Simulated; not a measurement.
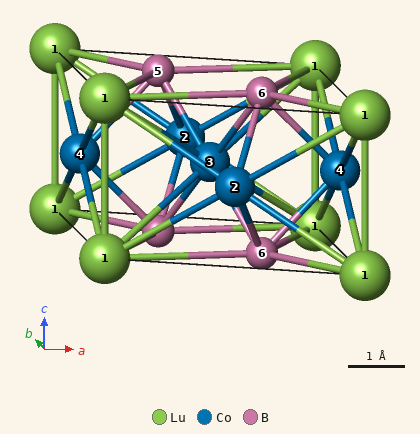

Fig. 1: The input geometry (ball-and-stick view of the cell of the calculation, seen slightly off an axis; atoms are numbered from 1 in the order of the input).

**Run report: LuCo₃B₂, single-point calculation (part 1 of 2)**

- system: LuCo₃B₂ (6 atoms in the cell)
- method: DFT, r2SCAN, plane waves, PAW, spin-polarised

The structure derives from an entry of the Crystallography Open Database. Figures and captions count atoms from 1; the log counts them from 0 in places.

## Input file
```yaml
crystal:
  lattice:
    - [4.969825774989, -0.000650239493587, 0.0]
    - [-2.485476011489, 4.304970732806, 0.0]
    - [0.0, 0.0, 2.9311209001]
  atoms:
    - { symbol: Lu, position: [0.0, 1.15648231721e-17, 0.0] }
    - { symbol: Co, position: [0.5, 1.15648231721e-17, 0.5], spin: 1.5 }
    - { symbol: Co, position: [0.5, 0.5, 0.5], spin: 1.5 }
    - { symbol: Co, position: [0.0, 0.5, 0.5], spin: -1.5 }
    - { symbol: B, position: [0.3329096011, 0.66645480055, 0.0] }
    - { symbol: B, position: [0.6670903989, 0.33354519945, 0.0] }
basis:
  ecutwfc: 500
  ecutrho_ratio: 4
kpoints:
  mp_grid: { grid: [8, 8, 10] }
hamiltonian:
  xc: r2scan
scf:
  occupations: { method: gaussian, width: 0.05 }
output:
  forces: true
  stress: true
  write_density: true
  write_potential: true
  elf: true
  volumetric_format: npy
magnetization:
  spin_polarized: true
```

Machine: 4 threads of Arm Neoverse V1, 24 GiB of memory available, shared host.

Launch command:
```bash
dft run input.yaml --threads 4 --pin off --max-ram 8192MiB --backend cpu --events-out ev --progress --plain --runs-dir out
```

## Log
```
Engine: dft, aarch64-unknown-linux-gnu
Pseudopotentials: kind: paw
Pseudopotential: Lu, paw, valence charge 25, recommended cutoff 500 eV (meta_gga), Lu.paw
Pseudopotential: Co, paw, valence charge 17, recommended cutoff 500 eV (meta_gga), Co.paw
Pseudopotential: B, paw, valence charge 3, recommended cutoff 500 eV (meta_gga), B.paw
Functional definition: r2SCAN
  parameter k0 = 0.174
  parameter k1 = 0.065
  parameter a1 = 4.9479
  exchange = r2scan_x(k0 = k0, k1 = k1, a1 = a1)
  correlation = r2scan_c
Crystal: 6 atoms, lattice volume = 62.706 Å³
Basis set: ecut = 500 eV, 1601 PW (Γ), exchange–correlation on 160×160×96 points (64 copies of the dense FFT grid, shifted against one another)
Bands: 52, of which v1, the nominal top of the filled ones, is band 41 counted from 1 (40 counted from 0)
Symmetry: 8 space group operations
Space group: Cmmm (ITA 65), of the structure as read, at distance tolerance 4.0e-5 Å
Magnetic group: BNS 65.481 (UNI 579), of the structure as read, at distance tolerance 4.0e-5 Å
k-points: 126 of 640
Non-local potential: Lu, projectors of the file, l = 0: 3, l = 1: 2, l = 2: 2, l = 3: 3
Non-local potential: Co, projectors of the file, l = 0: 3, l = 1: 2, l = 2: 3, l = 3: 1
Non-local potential: B, projectors of the file, l = 0: 2, l = 1: 2, l = 2: 1
PAW form: soft (Blöchl's): semilocal exchange-correlation on the pseudo side does not see the compensation charge
PAW frozen core: Lu, regenerated for the run's functional (the file was generated under x = pbe(κ = 0.804, μ = 0.2195149727645171), c = pbe(β = 0.06672455060314922))
PAW frozen core: Co, regenerated for the run's functional (the file was generated under x = pbe(κ = 0.804, μ = 0.2195149727645171), c = pbe(β = 0.06672455060314922))
PAW frozen core: B, regenerated for the run's functional (the file was generated under x = pbe(κ = 0.804, μ = 0.2195149727645171), c = pbe(β = 0.06672455060314922))
PAW one-centre angular grid: Lu, 974 points (default); XC on 160 Gauss nodes
PAW one-centre angular grid: Co, 590 points (default); XC on 160 Gauss nodes
PAW one-centre angular grid: B, 302 points (default); XC on 160 Gauss nodes
Initial density: superposition of atomic densities (chi_scale 0.1, normalization cell, long waves kept (reshape's long-wave potential 0.00 eV rms))
Starting moments: Σ|m| = 4.5 μB on 3 of 6 sites
Initial wavefunctions: pseudopotential atomic-orbital guess
Functional: x = r2scan, c = r2scan; τ floored in thin density (d = 2e-4 eV/Å³)
SCF iter   1: F=—  HF=-30459.191044 eV  |F-HF|=—  |Δ(HF+E_count)|=         —  Δρ=1.40e-1 (↑1.40e-1 ↓1.39e-1)  dr2=3.55e1  dr2_τ=2.44e-1  dr2_m=8.39e-2  M=1.161 μB ∫|m|=4.403 μB  β_m=1.00  ethr=3.10e-3  ⟨swp⟩=5.0  Hψ=56736  notcnv=0  defer=6
Mixer restart at iter 1: flushing history
preconditioner: auto → Kerker (q_TF=auto, 2.853 Å⁻¹)  [metal: Δε(μ)=0.008 eV  Ē_g=11.085 eV  σ=0.050 eV  W_gap=0.09  n_scr=26 (ndim 8)  ℏωp=35.1 eV  f_vac=0.000  D(μ)=3.89/eV (n_scr^D=44)]
spin=Collinear: Kerker preconditioning applied to the charge; magnetization (m = ρ↑ − ρ↓) channel mixes plain (no charge-response kernel on spin).
SCF iter   2: F=—  HF=-30449.552772 eV  |F-HF|=—  |Δ(HF+E_count)|=    9.64e0  Δρ=3.13e-2 (↑2.67e-2 ↓3.13e-2)  dr2=1.70e0  dr2_τ=1.76e-1  dr2_m=3.57e-2  M=1.117 μB ∫|m|=4.459 μB  β_m=1.00  ethr=3.10e-3  ⟨swp⟩=4.0  Hψ=34053  notcnv=0  defer=1261  κ⁻¹=1.0e0(r=1)
SCF iter   3: F=—  HF=-30450.269879 eV  |F-HF|=—  |Δ(HF+E_count)|=   7.17e-1  Δρ=2.22e-2 (↑2.01e-2 ↓2.22e-2)  dr2=2.63e-1  dr2_τ=1.26e-2  dr2_m=3.19e-2  M=1.054 μB ∫|m|=4.296 μB  β_m=1.00  ethr=2.07e-3  ⟨swp⟩=2.4  Hψ=25749  notcnv=0  defer=1270  κ⁻¹=1.9e-2(r=2)
SCF iter   4: F=—  HF=-30451.395706 eV  |F-HF|=—  |Δ(HF+E_count)|=         —  Δρ=3.40e-2 (↑3.40e-2 ↓2.61e-2)  dr2=1.06e0  dr2_τ=7.41e-3  dr2_m=2.29e-1  M=0.872 μB ∫|m|=3.783 μB  β_m=1.00  ethr=3.21e-4  ⟨swp⟩=3.6  Hψ=23795  notcnv=0  defer=1272
Mixer restart at iter 4: flushing history
SCF iter   5: F=—  HF=-30453.763561 eV  |F-HF|=—  |Δ(HF+E_count)|=    2.37e0  Δρ=9.57e-2 (↑8.07e-2 ↓9.57e-2)  dr2=1.21e1  dr2_τ=4.91e-2  dr2_m=4.27e-1  M=0.661 μB ∫|m|=3.017 μB  β_m=1.00  ethr=6.10e-5  ⟨swp⟩=4.6  Hψ=43911  notcnv=0  defer=1275
SCF iter   6: F=—  HF=-30453.954396 eV  |F-HF|=—  |Δ(HF+E_count)|=   1.91e-1  Δρ=3.17e-2 (↑2.47e-2 ↓3.17e-2)  dr2=1.86e0  dr2_τ=6.02e-2  dr2_m=8.03e-2  M=0.600 μB ∫|m|=2.710 μB  β_m=1.00  ethr=6.10e-5  ⟨swp⟩=4.6  Hψ=47217  notcnv=0  defer=1301  κ⁻¹=1.0e0(r=1)
SCF iter   7: F=—  HF=-30454.188971 eV  |F-HF|=—  |Δ(HF+E_count)|=   2.35e-1  Δρ=1.48e-2 (↑1.04e-2 ↓1.48e-2)  dr2=6.53e-1  dr2_τ=2.06e-3  dr2_m=1.21e-2  M=0.495 μB ∫|m|=2.420 μB  β_m=1.00  ethr=6.10e-5  ⟨swp⟩=4.0  Hψ=31619  notcnv=0  defer=1318  κ⁻¹=1.9e-2(r=2)
SCF iter   8: F=—  HF=-30454.177853 eV  |F-HF|=—  |Δ(HF+E_count)|=   1.11e-2  Δρ=1.04e-2 (↑8.00e-3 ↓1.04e-2)  dr2=3.65e-1  dr2_τ=2.16e-3  dr2_m=6.31e-3  M=0.418 μB ∫|m|=2.235 μB  β_m=1.00  ethr=6.10e-5  ⟨swp⟩=2.7  Hψ=23910  notcnv=0  defer=1318  κ⁻¹=1.1e-3(r=3)
SCF iter   9: F=—  HF=-30453.884248 eV  |F-HF|=—  |Δ(HF+E_count)|=   2.94e-1  Δρ=2.25e-2 (↑1.16e-2 ↓2.25e-2)  dr2=4.44e-1  dr2_τ=1.99e-3  dr2_m=2.88e-2  M=0.222 μB ∫|m|=1.526 μB  β_m=0.44  ethr=6.10e-5  ⟨swp⟩=4.1  Hψ=37841  notcnv=0  defer=1321  κ⁻¹=1.7e-4(r=4)
SCF iter  10: F=—  HF=-30454.095318 eV  |F-HF|=—  |Δ(HF+E_count)|=   2.11e-1  Δρ=1.05e-2 (↑7.49e-3 ↓1.05e-2)  dr2=1.30e-1  dr2_τ=5.92e-4  dr2_m=2.62e-3  M=0.254 μB ∫|m|=1.706 μB  β_m=1.00  ethr=6.10e-5  ⟨swp⟩=3.0  Hψ=32586  notcnv=0  defer=1294  κ⁻¹=1.1e-4(r=5)
SCF iter  11: F=—  HF=-30454.157097 eV  |F-HF|=—  |Δ(HF+E_count)|=   6.18e-2  Δρ=3.62e-3 (↑3.62e-3 ↓3.39e-3)  dr2=4.19e-3  dr2_τ=1.12e-4  dr2_m=5.61e-3  M=0.291 μB ∫|m|=1.873 μB  β_m=1.00  ethr=6.10e-5  ⟨swp⟩=3.0  Hψ=28545  notcnv=0  defer=1294  κ⁻¹=8.1e-5(r=6)
SCF iter  12: F=—  HF=-30454.157889 eV  |F-HF|=—  |Δ(HF+E_count)|=   7.92e-4  Δρ=2.39e-3 (↑2.39e-3 ↓1.66e-3)  dr2=3.85e-3  dr2_τ=4.54e-5  dr2_m=1.13e-3  M=0.279 μB ∫|m|=1.826 μB  β_m=1.00  ethr=5.11e-6  ⟨swp⟩=2.1  Hψ=23371  notcnv=0  defer=1289  κ⁻¹=4.0e-5(r=7)
SCF iter  13: F=—  HF=-30454.153396 eV  |F-HF|=—  |Δ(HF+E_count)|=   4.49e-3  Δρ=2.03e-3 (↑1.07e-3 ↓2.03e-3)  dr2=2.78e-3  dr2_τ=2.64e-5  dr2_m=2.89e-4  M=0.274 μB ∫|m|=1.818 μB  β_m=1.00  ethr=4.70e-6  ⟨swp⟩=2.1  Hψ=23866  notcnv=0  defer=1303  κ⁻¹=9.4e-6(r=8)
SCF iter  14: F=—  HF=-30454.156901 eV  |F-HF|=—  |Δ(HF+E_count)|=   3.50e-3  Δρ=1.27e-3 (↑1.27e-3 ↓6.06e-4)  dr2=1.29e-3  dr2_τ=8.40e-6  dr2_m=1.00e-4  M=0.263 μB ∫|m|=1.774 μB  β_m=1.00  ethr=3.39e-6  ⟨swp⟩=2.1  Hψ=24491  notcnv=0  defer=1344  κ⁻¹=2.6e-5(r=8)
SCF iter  15: F=—  HF=-30454.157165 eV  |F-HF|=—  |Δ(HF+E_count)|=   2.63e-4  Δρ=3.26e-4 (↑3.14e-4 ↓3.26e-4)  dr2=2.75e-5  dr2_τ=1.20e-6  dr2_m=4.43e-5  M=0.260 μB ∫|m|=1.755 μB  β_m=1.00  ethr=1.57e-6  ⟨swp⟩=2.1  Hψ=23195  notcnv=0  defer=1344  κ⁻¹=8.1e-6(r=8)
SCF iter  16: F=—  HF=-30454.157187 eV  |F-HF|=—  |Δ(HF+E_count)|=   2.21e-5  Δρ=1.56e-4 (↑1.21e-4 ↓1.56e-4)  dr2=8.61e-6  dr2_τ=2.26e-7  dr2_m=5.98e-6  M=0.261 μB ∫|m|=1.754 μB  β_m=1.00  ethr=3.35e-8  ⟨swp⟩=3.1  Hψ=31985  notcnv=0  defer=1344  κ⁻¹=1.2e-6(r=8)
SCF iter  17: F=—  HF=-30454.157215 eV  |F-HF|=—  |Δ(HF+E_count)|=   2.85e-5  Δρ=1.03e-4 (↑6.93e-5 ↓1.03e-4)  dr2=9.15e-6  dr2_τ=1.07e-7  dr2_m=3.18e-7  M=0.261 μB ∫|m|=1.756 μB  β_m=1.00  ethr=1.05e-8  ⟨swp⟩=2.0  Hψ=23155  notcnv=0  defer=1344  κ⁻¹=5.8e-6(r=8)
SCF iter  18: F=—  HF=-30454.157253 eV  |F-HF|=—  |Δ(HF+E_count)|=   3.80e-5  Δρ=5.00e-5 (↑3.68e-5 ↓5.00e-5)  dr2=2.27e-6  dr2_τ=3.99e-8  dr2_m=1.57e-7  M=0.261 μB ∫|m|=1.759 μB  β_m=1.00  ethr=1.05e-8  ⟨swp⟩=2.7  Hψ=25288  notcnv=0  defer=1344  κ⁻¹=1.9e-6(r=8)
SCF iter  19: F=—  HF=-30454.157253 eV  |F-HF|=—  |Δ(HF+E_count)|=   2.69e-7  Δρ=2.83e-5 (↑2.83e-5 ↓2.47e-5)  dr2=7.55e-7  dr2_τ=1.61e-8  dr2_m=1.90e-8  M=0.262 μB ∫|m|=1.760 μB  β_m=1.00  ethr=2.76e-9  ⟨swp⟩=2.9  Hψ=26875  notcnv=0  defer=1344  κ⁻¹=4.6e-6(r=8)
SCF iter  20: F=—  HF=-30454.157253 eV  |F-HF|=—  |Δ(HF+E_count)|=   3.88e-7  Δρ=2.03e-5 (↑1.59e-5 ↓2.03e-5)  dr2=3.96e-7  dr2_τ=8.46e-9  dr2_m=7.00e-9  M=0.262 μB ∫|m|=1.760 μB  β_m=1.00  ethr=9.21e-10  ⟨swp⟩=2.2  Hψ=23037  notcnv=0  defer=1344  κ⁻¹=1.8e-6(r=8)
SCF iter  21: F=—  HF=-30454.157255 eV  |F-HF|=—  |Δ(HF+E_count)|=   2.01e-6  Δρ=7.26e-6 (↑6.42e-6 ↓7.26e-6)  dr2=9.64e-8  dr2_τ=1.41e-9  dr2_m=6.64e-9  M=0.262 μB ∫|m|=1.759 μB  β_m=1.00  ethr=4.82e-10  ⟨swp⟩=2.6  Hψ=24194  notcnv=0  defer=1344  κ⁻¹=1.6e-5(r=8)
SCF iter  22: F=—  HF=-30454.157255 eV  |F-HF|=—  |Δ(HF+E_count)|=   5.07e-8  Δρ=3.79e-6 (↑3.79e-6 ↓3.62e-6)  dr2=1.62e-8  dr2_τ=4.88e-10  dr2_m=2.44e-10  M=0.262 μB ∫|m|=1.759 μB  β_m=1.00  ethr=1.18e-10  ⟨swp⟩=2.9  Hψ=28020  notcnv=0  defer=1344  κ⁻¹=3.6e-6(r=8)
SCF iter  23: F=-30454.157255 eV  HF=-30454.157255 eV  |F-HF|=1.50e-8  |Δ(HF+E_count)|=   8.59e-9  Δρ=5.18e-6 (↑5.18e-6 ↓4.39e-6)  dr2=3.36e-8  dr2_τ=3.67e-10  dr2_m=1.94e-10  M=0.262 μB ∫|m|=1.759 μB  ethr=1.98e-11  ⟨swp⟩=16.0  Hψ=126125  notcnv=0
SCF 1 converged in 23 iterations: F = -30454.157255 eV  dr2 = 3.36e-8
  greatest PAW one-centre occupation: 1.002 electrons in one spin orbital (limit 2), on the Co atom at site 3 (counted from 0), in its partial waves of l = 1
```

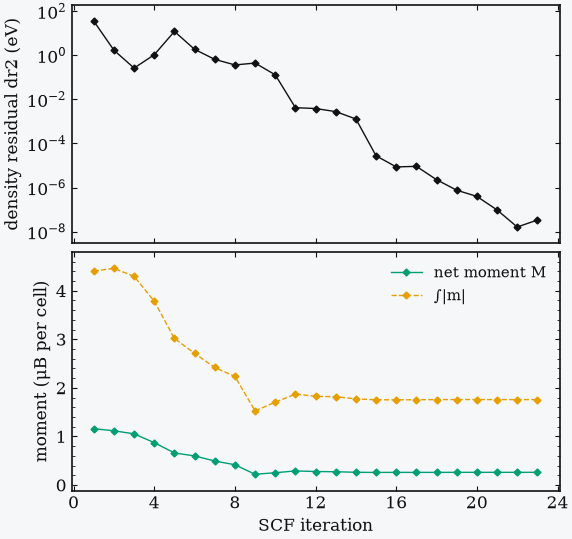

Fig. 2: Convergence of the self-consistent field: density residual dr2 and magnetic moment against the SCF iteration. The residual falls unevenly and jumps up by a factor of two or more 3 times on the way down. The net moment goes from 1.2 to 0.3 μB per cell.

```
this state was not tested for a lower state beside it, because the mixer in use, unlike msr1, does not test its closes by its own steps (another_mixer; see scf.mixing.algorithm and scf.lower_state_search)
SCF converged after 23 iterations
Magnetization: 0.2615 μB (41.1308 up, 40.8692 down)
Absolute magnetization: 1.7600 μB (∫|ρ↑−ρ↓|, with the PAW one-centre terms)
Spin contamination: 0.4299 ħ² per cell (⟨S²⟩ above its minimum at these occupations)
Per-site moments (μB) at R_I (Å): [(-0.019589160897952557, 1.183401699998797), (0.46273761457713913, 0.8463161923200601), (0.4627376145771386, 0.8463161923200598), (-0.5862943576559017, 0.8454329850583033), (-0.005893342908442001, 0.8454329850583033), (-0.005893342908442015, 0.8454329850583033)]
Free energy (F): -30454.157255 eV
Harris-Foulkes:  -30454.157255 eV  (|F-HF|=1.50e-8)
Internal energy: -30454.154812 eV  (E = F + TS)
E sigma→0 (E₀):  -30454.156034 eV
Entropy (-TS):   -0.002443 eV (-0.407 meV/atom)
Fermi energy:    18.348707 eV
--- Per-component energies (eV) ---
  E_band       = -622.667439
  E_kinetic    = 1894.956586
  E_local      = -14998.106079  (includes V_loc(G=0)·N_el)
  E_nonlocal   = 1955.227811
  E_hartree    = 6350.554811
  E_xc         = -756.960334
  E_vxc        = -1075.074107  (∫ρ·V_xc dr)
  E_paw        = -12113.990372  (= ΣΔE_a)
  E_vpaw       = -1165.715710  (= ΣTr[D̂ρ^β])
  E_aug_tail   = 0.000125  (compensation charges beyond the density's cutoff)
  E_vtau       = 64.926079  (kinetic-family band-sum trace: ∫τ·v_τ [+ j·A + Jᵃ·Aᵃ] dr)
  E_ewald      = -12785.592380
  E_core_change = -0.244980  (= ΣΔE_core)
  E_smearing   = -0.002443  (= −TS)
  E_closure    = 0.000000  (closes the sum)
  Σ components = -30454.157255   (vs F -30454.157255, Δ=0.00e0)
```

Time and hardware: the run behind this (6 atoms in its input) took 1.9 min of wall time on 4 threads of Arm Neoverse V1. The machine was shared, and the program was a development build.
